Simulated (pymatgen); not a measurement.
# X-ray and neutron powder patterns of NaCuO₂

NaCuO₂, trigonal, space group R3̄m (No. 166), a = 3.040 Å and c = 15.811 Å (computed by DFT). Both patterns were computed from this one structure by kinematic theory, for Cu Kα radiation (1.5418 Å) and neutrons of 1.494 Å (nuclear scattering alone). The axis Q = 4π sin θ/λ doesn’t depend on the wavelength, so lines of the same planes stand at the same place.

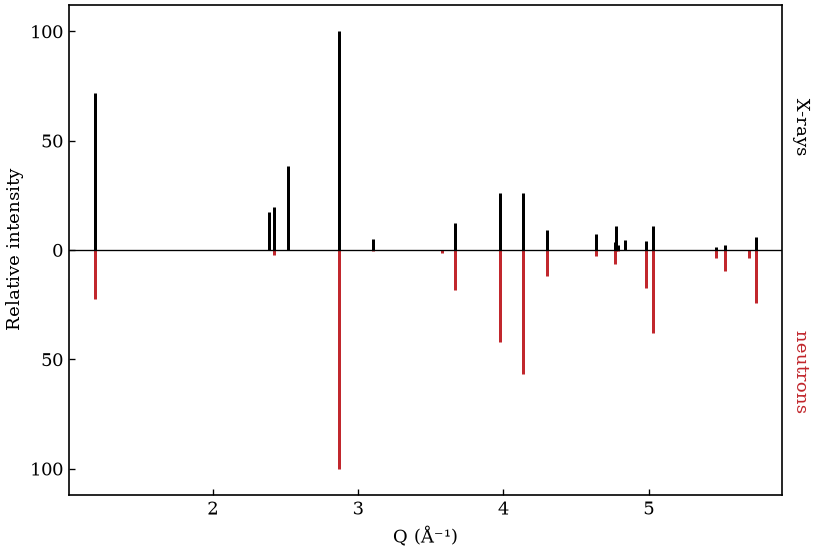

(104), at d = 2.191 Å, is the strongest line with both in the range shown. (110) goes from 26 % with X-rays to 57 % with neutrons. (003) goes from 72 % with X-rays to 22 % with neutrons. X-rays scatter from electrons, so Cu with 29 of them outweighs O with 8, and the atoms' scattering falls off towards high Q. Neutrons scatter from nuclei, without such a fall-off, and with scattering lengths that have nothing to do with the number of electrons: 7.7 fm for Cu, 3.6 fm for Na and 5.8 fm for O. The X-ray pattern was computed with B factors of 0.5 to 0.8 Å², the neutron pattern with the atoms at rest. Both patterns are scaled to their strongest line in the range shown; lines under about 1 % are missing. The structure is taken as given: this run doesn't tell whether it is the form that the compound takes at room conditions.

What the underlying runs cost (pymatgen, NaCuO2), all on 1 thread of Arm Neoverse V2, shared host:

| run | wall time |
| --- | --- |
| X-ray powder pattern | 1.1 s |
| neutron powder pattern | 1.1 s |
